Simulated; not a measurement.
## SbPd: single-point calculation

System: SbPd (P6₃/mmc, 4 atoms in the cell).
Method: DFT, r2SCAN, plane waves, PAW, Ueff = 5 eV on Pd d, no spin polarisation.

The structure derives from an entry of the Crystallography Open Database.

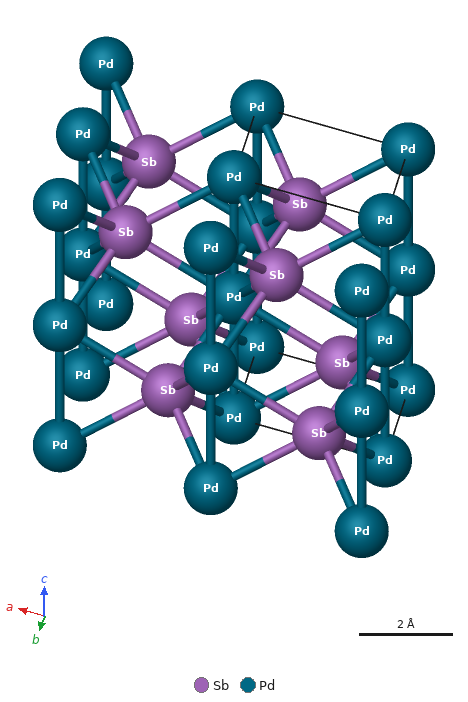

Figure 1. The structure as given in the input (ball-and-stick view of the cell of the calculation, repeated 2 × 2 × 1, seen at an oblique angle). Near neighbours in the crystal (not all of them lie inside the picture): Sb has 6 Pd at 2.73 Å; Pd has 2 Pd at 2.79 Å and 6 Sb at 2.73 Å.

Input
```yaml
crystal:
  lattice:
    - [4.069998250613, 0.0, 0.0]
    - [-2.034999125306, 3.524721878389, 0.0]
    - [0.0, 0.0, 5.581999616]
  atoms:
    - { symbol: Sb, position: [0.3333333333333, 0.6666666666667, 0.25] }
    - { symbol: Sb, position: [0.6666666666667, 0.3333333333333, 0.75] }
    - { symbol: Pd, position: [0.0, 0.0, 0.0] }
    - { symbol: Pd, position: [0.0, 0.0, 0.5] }
basis:
  ecutwfc: 500
  ecutrho_ratio: 4
kpoints:
  mp_grid: { grid: [10, 10, 6] }
hamiltonian:
  xc: r2scan
  hubbard: { sites: [{ species: Pd, l: d, u_eff: 5.0 }], double_counting: amf }
scf:
  occupations: { method: gaussian, width: 0.05 }
output:
  forces: true
  stress: true
```

Run on 4 threads of Arm Neoverse V1, 24 GiB of memory available, shared host.

Launch command:
```bash
dft run input.yaml --threads 4 --pin off --max-ram 9216MiB --backend cpu --events-out ev --progress --plain --runs-dir out
```

Log
```
Sb: projections on atomic orbitals take those of the free atom [Kr] 4d10 5s2 5p3, of charge +0.00 (hamiltonian.pseudopotentials.projection_atoms); the dataset's partial waves leave at most 3.6e-6 of an orbital's norm unspanned inside its sphere
Pd: projections on atomic orbitals take those of the free atom [Ar 3d10] 4s2 4p6 4d10, of charge +0.00 (hamiltonian.pseudopotentials.projection_atoms); the dataset's partial waves leave at most 1.0e-5 of an orbital's norm unspanned inside its sphere
Engine: dft, aarch64-unknown-linux-gnu
Pseudopotentials: kind: paw
Pseudopotential: Sb, paw, valence charge 15, recommended cutoff 500 eV (meta_gga), Sb.paw
Pseudopotential: Pd, paw, valence charge 18, recommended cutoff 500 eV (meta_gga), Pd.paw
Functional definition: r2SCAN
  parameter k0 = 0.174
  parameter k1 = 0.065
  parameter a1 = 4.9479
  exchange = r2scan_x(k0 = k0, k1 = k1, a1 = a1)
  correlation = r2scan_c
Crystal: 4 atoms, lattice volume = 80.077 Å³
Basis set: ecut = 500 eV, 2067 PW (Γ), exchange–correlation on 120×120×180 points (64 copies of the dense FFT grid, shifted against one another)
Bands: 38, of which v1, the nominal top of the filled ones, is band 33 counted from 1 (32 counted from 0)
Symmetry: 24 space group operations
Space group: P63/mmc (ITA 194), of the structure as read, at distance tolerance 4.3e-5 Å
k-points: 56 of 600
Non-local potential: Sb, projectors of the file, l = 0: 2, l = 1: 2, l = 2: 2, l = 3: 2
Non-local potential: Pd, projectors of the file, l = 0: 2, l = 1: 2, l = 2: 2, l = 3: 1
PAW form: soft (Blöchl's): semilocal exchange-correlation on the pseudo side does not see the compensation charge
PAW frozen core: Sb, regenerated for the run's functional (the file was generated under x = pbe(κ = 0.804, μ = 0.2195149727645171), c = pbe(β = 0.06672455060314922))
PAW frozen core: Pd, regenerated for the run's functional (the file was generated under x = pbe(κ = 0.804, μ = 0.2195149727645171), c = pbe(β = 0.06672455060314922))
PAW one-centre angular grid: Sb, 590 points (default); XC on 160 Gauss nodes
PAW one-centre angular grid: Pd, 590 points (default); XC on 160 Gauss nodes
Initial density: superposition of atomic densities (chi_scale 0.1, normalization cell, long waves of neutral atoms under a Hubbard term (reshape's long-wave potential 0.00 eV rms, cloud 2.78 Å wide))
Initial wavefunctions: pseudopotential atomic-orbital guess
Functional: x = r2scan, c = r2scan; τ floored in thin density (d = 2e-4 eV/Å³)
SCF iter   1: F=—  HF=-26975.499570 eV  |F-HF|=—  |Δ(HF+E_count)|=         —  Δρ=1.49e-1  dr2=2.50e1  dr2_τ=6.72e-1  ethr=3.10e-3  ⟨swp⟩=6.3  Hψ=8346  notcnv=0
preconditioner: auto → Kerker (q_TF=auto, 2.642 Å⁻¹)  [metal: Δε(μ)=0.052 eV  Ē_g=7.225 eV  σ=0.050 eV  W_gap=0.47  n_scr=22 (ndim 8)  ℏωp=22.7 eV  f_vac=0.000  D(μ)=1.94/eV (n_scr^D=8)]
SCF iter   2: F=—  HF=-26971.269139 eV  |F-HF|=—  |Δ(HF+E_count)|=    4.23e0  Δρ=3.25e-2  dr2=3.02e-1  dr2_τ=5.61e-1  ethr=3.10e-3  ⟨swp⟩=3.0  Hψ=4928  notcnv=0  defer=44
preconditioner: auto → Resta (q_TF=auto, 2.642 Å⁻¹)  ε∞=9.4  [insulator: Δε(μ)=0.108 eV  Ē_g=7.820 eV  σ=0.050 eV  W_gap=0.79  n_scr=22 (ndim 8)  ℏωp=22.7 eV  f_vac=0.006  D(μ)=1.24/eV (n_scr^D=2)  ε∞_Penn≈9.4]
SCF iter   3: F=—  HF=-26971.541321 eV  |F-HF|=—  |Δ(HF+E_count)|=   2.72e-1  Δρ=1.70e-2  dr2=1.10e-1  dr2_τ=9.86e-3  ethr=4.57e-4  ⟨swp⟩=2.2  Hψ=4462  notcnv=0  defer=46
SCF iter   4: F=—  HF=-26971.602856 eV  |F-HF|=—  |Δ(HF+E_count)|=   6.15e-2  Δρ=3.46e-3  dr2=4.11e-3  dr2_τ=3.48e-4  ethr=1.67e-4  ⟨swp⟩=2.0  Hψ=3155  notcnv=0  defer=46
SCF iter   5: F=—  HF=-26971.605950 eV  |F-HF|=—  |Δ(HF+E_count)|=   3.09e-3  Δρ=5.61e-4  dr2=2.08e-4  dr2_τ=1.33e-5  ethr=6.23e-6  ⟨swp⟩=2.0  Hψ=3923  notcnv=0  defer=46
SCF iter   6: F=—  HF=-26971.606173 eV  |F-HF|=—  |Δ(HF+E_count)|=   2.23e-4  Δρ=1.57e-4  dr2=1.66e-5  dr2_τ=4.13e-7  ethr=3.16e-7  ⟨swp⟩=2.0  Hψ=3268  notcnv=0  defer=46
SCF iter   7: F=—  HF=-26971.606190 eV  |F-HF|=—  |Δ(HF+E_count)|=   1.70e-5  Δρ=3.95e-5  dr2=1.36e-6  dr2_τ=2.79e-8  ethr=2.51e-8  ⟨swp⟩=2.2  Hψ=3126  notcnv=0  defer=46
SCF iter   8: F=-26971.606191 eV  HF=-26971.606191 eV  |F-HF|=8.15e-9  |Δ(HF+E_count)|=   4.09e-7  Δρ=8.49e-6  dr2=5.91e-8  dr2_τ=1.29e-9  ethr=1.52e-10  ⟨swp⟩=3.7  Hψ=9553  notcnv=0
SCF 1 converged in 8 iterations: F = -26971.606191 eV  dr2 = 5.91e-8
  greatest PAW one-centre occupation: 1.003 electrons in one spin orbital (limit 2), on the Pd atom at site 3 (counted from 0), in its partial waves of l = 0
SCF converged after 8 iterations
Free energy (F): -26971.606191 eV
Harris-Foulkes:  -26971.606191 eV  (|F-HF|=8.15e-9)
Internal energy: -26971.604420 eV  (E = F + TS)
E sigma→0 (E₀):  -26971.605305 eV
Entropy (-TS):   -0.001770 eV (-0.443 meV/atom)
Fermi energy:    15.418475 eV
--- Per-component energies (eV) ---
  E_band       = -701.754344
  E_kinetic    = 1448.072356
  E_local      = -7280.169405  (includes V_loc(G=0)·N_el)
  E_nonlocal   = 1163.197057
  E_hartree    = 3154.362525
  E_xc         = -577.552875
  E_vxc        = -674.901410  (∫ρ·V_xc dr)
  E_hubbard    = -0.185829  (on-site DFT+U / exact-exchange correction)
  E_vhub       = -0.371653  (the Hubbard potential's part of the band-sum identity)
  E_paw        = -16751.589303  (= ΣΔE_a)
  E_vpaw       = -1715.044111  (= ΣTr[D̂ρ^β])
  E_aug_tail   = 0.000216  (compensation charges beyond the density's cutoff)
  E_vtau       = 48.747275  (kinetic-family band-sum trace: ∫τ·v_τ [+ j·A + Jᵃ·Aᵃ] dr)
  E_ewald      = -8127.847064
  E_core_change = 0.107901  (= ΣΔE_core)
  E_smearing   = -0.001770  (= −TS)
  E_closure    = 0.000000  (closes the sum)
  Σ components = -26971.606191   (vs F -26971.606191, Δ=0.00e0)
DFT+U double counting: amf (around mean field; hamiltonian.hubbard.double_counting)
--- Forces (eV/Å), atoms counted from 1 ---
  atom   1  Sb    -0.00000000    -0.00000000     0.00000000
  atom   2  Sb     0.00000000     0.00000000     0.00000000
  atom   3  Pd     0.00000000     0.00000000    -0.00000000
  atom   4  Pd     0.00000000     0.00000000     0.00000000
  max |Σ_I F_I| component: 2.78e-17 eV/Å
--- Stress (GPa, compression-positive) ---
        3.653223      -0.000000       0.000000
       -0.000000       3.653223      -0.000000
        0.000000      -0.000000       4.526600
  P = ⅓ Tr σ = 3.9443 GPa (39.443 kbar)
Occupation matrices written to [file]
```

Key numbers

```json
{"quantity": "outcome", "value": "converged"}
{"quantity": "space group (tolerance 0.01 Å)", "value": "P6₃/mmc (194)"}
{"quantity": "electrons treated", "value": "66"}
{"quantity": "free energy", "value": "−26971.6062 eV"}
{"quantity": "Fermi energy", "value": "15.418 eV"}
{"quantity": "pressure", "value": "3.94 GPa"}
{"quantity": "largest force (length of the vector)", "value": "under 0.001 eV/Å"}
{"quantity": "wall time", "value": "8 s (CPU time 31 s)"}
{"quantity": "peak memory", "value": "0.78 GiB"}
```

Settings chosen away from the usual ones: hamiltonian.hubbard = {"sites": [{"species": "Pd", "l": "d", "u_eff": 5.0}], "double_counting": "amf"}.
